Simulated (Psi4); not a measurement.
# C2H3Br (vinyl bromide): M06-L/aug-cc-pVDZ

What is the vertical singlet–triplet gap of C2H3Br (vinyl bromide) at M06-L/aug-cc-pVDZ? 

The results are computed with Psi4 1.11.

2 further runs of the same task are left out: 2 set aside as unsound or not needed.

**Measured values to compare with.**

From NIST CCCBDB, for the gas: dipole moment 1.42 D.

The runs below are set against these values where they give the same quantity.

## 1. The structure to begin with

C2H3Br: 6 atoms, total charge 0, spin state singlet. SMILES: `C=CBr`. The coordinates come from a PBE0-D4/def2-TZVP relaxation.

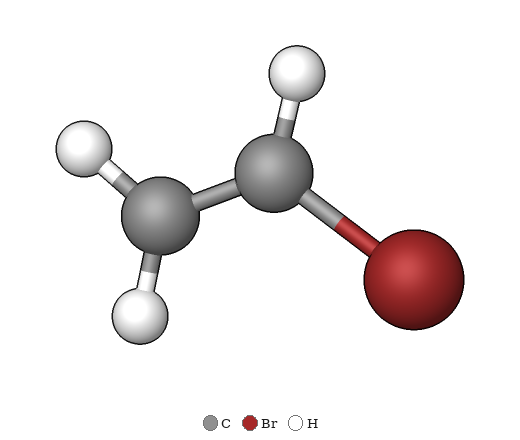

The structure, seen from a chosen angle (carbon grey, bromine red, hydrogen white).

## 2. A single-point energy at M06-L/aug-cc-pVDZ

File c2h3br.xyz:

```xyz
6
C2H3Br
C     -0.550460     0.207600    -0.473000
C      0.418150     0.025740     0.403150
Br     1.201850    -1.649360     0.746820
H     -0.963860    -0.603240    -1.059290
H     -0.955390     1.202650    -0.619610
H      0.849720     0.816610     1.001930
```

File job.py:

```python
import psi4

psi4.set_memory(1600000000)
psi4.set_num_threads(1)
psi4.core.set_output_file('psi4.out', False)

with open('c2h3br.xyz') as f:
    atoms = ''.join(f.readlines()[2:])
mol = psi4.geometry('0 1\n' + atoms + 'symmetry c1')

psi4.set_options({
    'basis': 'aug-cc-pVDZ',
    'puream': True,
    'e_convergence': 1e-09,
    'd_convergence': 1e-08,
    'scf_type': 'pk',
    'dft_radial_points': 99,
    'dft_spherical_points': 590,
})

energy_value, wavefunction = psi4.energy('m06-l', molecule=mol, return_wfn=True)
psi4.oeprop(wavefunction, 'LOWDIN_CHARGES', 'WIBERG_LOWDIN_INDICES', 'DIPOLE', title='M06-L')
print(f'total energy {energy_value:.8f} hartree = {energy_value * 27.211386:.5f} eV')
```

On the command line:

```sh
python job.py
```

psi4.out:

```text
=> Loading Basis Set <=

    Name: AUG-CC-PVDZ
    Role: ORBITAL
    Keyword: BASIS

         ---------------------------------------------------------
                                   SCF
                              RKS Reference
                        1 Threads,   1525 MiB Core
         ---------------------------------------------------------

  ==> Geometry <==

    Molecular point group: c1
    Full point group: C1

    Geometry (in Angstrom), charge = 0, multiplicity = 1:

       Center              X                  Y                   Z               Mass
    ------------   -----------------  -----------------  -----------------  -----------------
         C           -1.420582783360     1.396342817365    -1.014970390282    12.000000000000
         C           -0.451972783360     1.214482817365    -0.138820390282    12.000000000000
         BR           0.331727216640    -0.460617182635     0.204849609718    78.918337600000
         H           -1.833982783360     0.585502817365    -1.601260390282     1.007825032230
         H           -1.825512783360     2.391392817365    -1.161580390282     1.007825032230
         H           -0.020402783360     2.005352817365     0.459959609718     1.007825032230

  Running in c1 symmetry.

  Rotational constants: A =      1.85550  B =      0.13923  C =      0.12951 [cm^-1]
  Rotational constants: A =  55626.44622  B =   4173.89777  C =   3882.57131 [MHz]
  Nuclear repulsion =  145.186770947368899

  Charge       = 0
  Multiplicity = 1
  Electrons    = 50
  Nalpha       = 25
  Nbeta        = 25

  ==> Algorithm <==

  SCF Algorithm Type is PK.
  DIIS enabled.
  MOM disabled.
  Fractional occupation disabled.
  Guess Type is SAD.
  Energy threshold   = 1.00e-09
  Density threshold  = 1.00e-08
  Integral threshold = 1.00e-12

  ==> Primary Basis <==

  Basis Set: AUG-CC-PVDZ
    Blend: AUG-CC-PVDZ
    Number of shells: 47
    Number of basis functions: 109
    Number of Cartesian functions: 116
    Spherical Harmonics?: true
    Max angular momentum: 2

  ==> DFT Potential <==

   => LibXC <=

    Version 7.1.2

   => Composite Functional: M06-L <=

    M06-L Meta-GGA XC Functional

    Deriv               =              1
    GGA                 =           TRUE
    Meta                =           TRUE

    Exchange Hybrid     =          FALSE
    MP2 Hybrid          =          FALSE

   => Exchange Functionals <=

    1.0000   XC_MGGA_X_M06_L

   => Correlation Functionals <=

    1.0000   XC_MGGA_C_M06_L

   => LibXC Density Thresholds  <==

    XC_MGGA_C_M06_L:  1.00E-12
    XC_MGGA_X_M06_L:  1.00E-15

   => Molecular Quadrature <=

    Radial Scheme          =       TREUTLER
    Pruning Scheme         =           NONE
    Nuclear Scheme         =       TREUTLER

    Blocking Scheme        =         OCTREE
    BS radius alpha        =              1
    Pruning alpha          =              1
    Radial Points          =             99
    Spherical Points       =            590
    Total Points           =         336908
    Total Blocks           =           2466
    Max Points             =            256
    Max Functions          =            109
    Weights Tolerance      =       1.00E-15

  ==> Integral Setup <==

  Using in-core PK algorithm.
   Calculation information:
      Number of atoms:                   6
      Number of AO shells:              47
      Number of primitives:            164
      Number of atomic orbitals:       116
      Number of basis functions:       109

      Integral cutoff                 1.00e-12
      Number of threads:                 1

  Performing in-core PK
  Using 35946020 doubles for integral storage.
  We computed 635566 shell quartets total.
  Whereas there are 636756 unique shell quartets.

  ==> DiskJK: Disk-Based J/K Matrices <==

    J tasked:                  Yes
    K tasked:                   No
    wK tasked:                  No
    Memory [MiB]:             1076
    Schwarz Cutoff:          1E-12

  Cached 2.6% of DFT collocation blocks in 0.067 [GiB].

  Minimum eigenvalue in the overlap matrix is 8.5656812862E-05.
  Reciprocal condition number of the overlap matrix is 9.4991272412E-06.
    Using symmetric orthogonalization.

  ==> Pre-Iterations <==

  SCF Guess: Superposition of Atomic Densities via on-the-fly atomic UHF (no occupation information).

   -------------------------
    Irrep   Nso     Nmo
   -------------------------
     A        109     109
   -------------------------
    Total     109     109
   -------------------------

  ==> Iterations <==

                        Total Energy        Delta E     RMS |[F,P]|

   @RKS iter SAD: -2650.21878918096400   -2.65022e+03   0.00000e+00
   @RKS iter   1: -2651.55481272934230   -1.33602e+00   8.87605e-03 DIIS/ADIIS
   @RKS iter   2: -2651.06458136942592    4.90231e-01   1.11143e-02 DIIS/ADIIS
   @RKS iter   3: -2651.98212362452341   -9.17542e-01   2.17092e-03 DIIS/ADIIS
   @RKS iter   4: -2652.00663942179153   -2.45158e-02   8.27807e-04 DIIS/ADIIS
   @RKS iter   5: -2652.01128886028027   -4.64944e-03   2.49875e-04 DIIS/ADIIS
   @RKS iter   6: -2652.01155574049289   -2.66880e-04   1.62101e-04 DIIS/ADIIS
   @RKS iter   7: -2652.01173194508056   -1.76205e-04   2.70491e-05 DIIS
   @RKS iter   8: -2652.01173769258730   -5.74751e-06   5.82600e-06 DIIS
   @RKS iter   9: -2652.01173796060493   -2.68018e-07   7.99792e-07 DIIS
   @RKS iter  10: -2652.01173796624562   -5.64069e-09   1.67972e-07 DIIS
   @RKS iter  11: -2652.01173796649209   -2.46473e-10   3.30674e-08 DIIS
   @RKS iter  12: -2652.01173796649846   -6.36646e-12   6.18704e-09 DIIS
  Energy and wave function converged.

  ==> Post-Iterations <==

   Electrons on quadrature grid:
      Ntotal   =   50.0000003535 ; deviation = 3.535e-07

    Orbital Energies [Eh]
    ---------------------

    Doubly Occupied:

       1A   -482.184637     2A    -62.440615     3A    -56.147861
       4A    -56.144365     5A    -56.144088     6A    -10.116872
       7A    -10.075032     8A     -8.729648     9A     -6.504015
      10A     -6.489983    11A     -6.489003    12A     -2.572302
      13A     -2.569197    14A     -2.568549    15A     -2.557871
      16A     -2.557862    17A     -0.797914    18A     -0.706123
      19A     -0.549130    20A     -0.448892    21A     -0.410991
      22A     -0.341389    23A     -0.321746    24A     -0.267451
      25A     -0.238587

    Virtual:

      26A     -0.041967    27A     -0.019199    28A     -0.003778
      29A      0.012913    30A      0.019585    31A      0.061256
      32A      0.062821    33A      0.075469    34A      0.090037
      35A      0.090723    36A      0.096813    37A      0.101660
      38A      0.108836    39A      0.123586    40A      0.128493
      41A      0.144511    42A      0.180161    43A      0.194550
      44A      0.216629    45A      0.217762    46A      0.254214
      47A      0.268183    48A      0.285962    49A      0.295759
      50A      0.314593    51A      0.321088    52A      0.336095
      53A      0.362889    54A      0.392940    55A      0.417213
      56A      0.428704    57A      0.443428    58A      0.462916
      59A      0.481389    60A      0.495505    61A      0.505458
      62A      0.516131    63A      0.525081    64A      0.543338
      65A      0.558634    66A      0.580684    67A      0.601181
      68A      0.639928    69A      0.640191    70A      0.666964
      71A      0.689907    72A      0.742466    73A      0.761434
      74A      0.780132    75A      0.868591    76A      0.897817
      77A      0.945440    78A      0.988144    79A      1.001674
      80A      1.008927    81A      1.031663    82A      1.043935
      83A      1.122331    84A      1.178754    85A      1.251989
      86A      1.280548    87A      1.281923    88A      1.333374
      89A      1.371385    90A      1.478751    91A      1.528458
      92A      1.546878    93A      1.586358    94A      1.671369
      95A      1.693519    96A      1.763382    97A      1.780103
      98A      1.825172    99A      1.851983   100A      1.921058
     101A      2.059764   102A      2.146980   103A      2.184383
     104A      2.250781   105A      2.423870   106A      2.487282
     107A      2.536574   108A      2.875555   109A      3.042055

    Final Occupation by Irrep:
              A
    DOCC [    25 ]
    NA   [    25 ]
    NB   [    25 ]

  @RKS Final Energy: -2652.01173796649846

   => Energetics <=

    Nuclear Repulsion Energy =            145.1867709473688990
    One-Electron Energy =               -3974.3200405785287330
    Two-Electron Energy =                1280.2626284854295591
    DFT Exchange-Correlation Energy =    -103.1410968207681265
    Empirical Dispersion Energy =           0.0000000000000000
    VV10 Nonlocal Energy =                  0.0000000000000000
    Total Energy =                      -2652.0117379664984583

Computation Completed

Properties will be evaluated at   0.000000,   0.000000,   0.000000 [a0]

Properties computed using the SCF density matrix

 Multipole Moments:

 ------------------------------------------------------------------------------------
     Multipole            Electronic (a.u.)      Nuclear  (a.u.)        Total (a.u.)
 ------------------------------------------------------------------------------------

 L = 1.  Multiply by 2.5417464519 to convert [e a0] to [Debye]
 Dipole X            :          5.9918362           -6.2451275           -0.2532913
 Dipole Y            :         -8.0854844            8.5521462            0.4666617
 Dipole Z            :          3.7561343           -3.8850681           -0.1289339
 Magnitude           :                                                    0.5464006

 ------------------------------------------------------------------------------------

	total time  =         74 seconds =       1.23 minutes

Properties will be evaluated at   0.000000,   0.000000,   0.000000 [a0]

Properties computed using the M06-L density matrix

 Multipole Moments:

 ------------------------------------------------------------------------------------
     Multipole            Electronic (a.u.)      Nuclear  (a.u.)        Total (a.u.)
 ------------------------------------------------------------------------------------

 L = 1.  Multiply by 2.5417464519 to convert [e a0] to [Debye]
 Dipole X            :          5.9918362           -6.2451275           -0.2532913
 Dipole Y            :         -8.0854844            8.5521462            0.4666617
 Dipole Z            :          3.7561343           -3.8850681           -0.1289339
 Magnitude           :                                                    0.5464006

 ------------------------------------------------------------------------------------
  Lowdin Charges: (a.u.)
   Center  Symbol    Alpha    Beta     Spin     Total
       1     C     2.97227  2.97227  0.00000  0.05545
       2     C     3.25905  3.25905  0.00000 -0.51811
       3    BR    17.18598 17.18598  0.00000  0.62805
       4     H     0.52451  0.52451  0.00000 -0.04903
       5     H     0.52049  0.52049  0.00000 -0.04099
       6     H     0.53769  0.53769  0.00000 -0.07537

  Total alpha = 25.00000, Total beta = 25.00000, Total charge =  0.00000

  Wiberg Bond Indices using Orthogonal Lowdin Orbitals:

  Irrep: 1 Size: 6 x 6

                 1                   2                   3                   4                   5

    1     0.00000000000000     2.16624106382078     0.39520174111064     0.92509684151411     0.92093233344562
    2     2.16624106382078     0.00000000000000     2.01219262974247     0.30962810696438     0.30946753866632
    3     0.39520174111064     2.01219262974247     0.00000000000000     0.05086948589994     0.03766099152709
    4     0.92509684151411     0.30962810696438     0.05086948589994     0.00000000000000     0.16669960763321
    5     0.92093233344562     0.30946753866632     0.03766099152709     0.16669960763321     0.00000000000000
    6     0.29820204918844     0.95869747258533     0.18737756699148     0.02283685775204     0.03348406975179

                 6

    1     0.29820204918844
    2     0.95869747258533
    3     0.18737756699148
    4     0.02283685775204
    5     0.03348406975179
    6     0.00000000000000

  Atomic Valences:

 #  #
 Irrep: 1
      1:    4.705674029079588
      2:    5.756226811779292
      3:    2.683302415271614
      4:    1.475130899763678
      5:    1.468244541024033
      6:    1.500598016269077
```

The script printed:

```text
total energy -2652.01173797 hartree = -72164.91508 eV
```

It took 75 s on 1 thread of Intel Xeon Platinum 8259CL at 2.50GHz (Skylake/Cascade Lake), shared host; peak memory 0.77 GiB.

(Continued in part 2 of 2.)
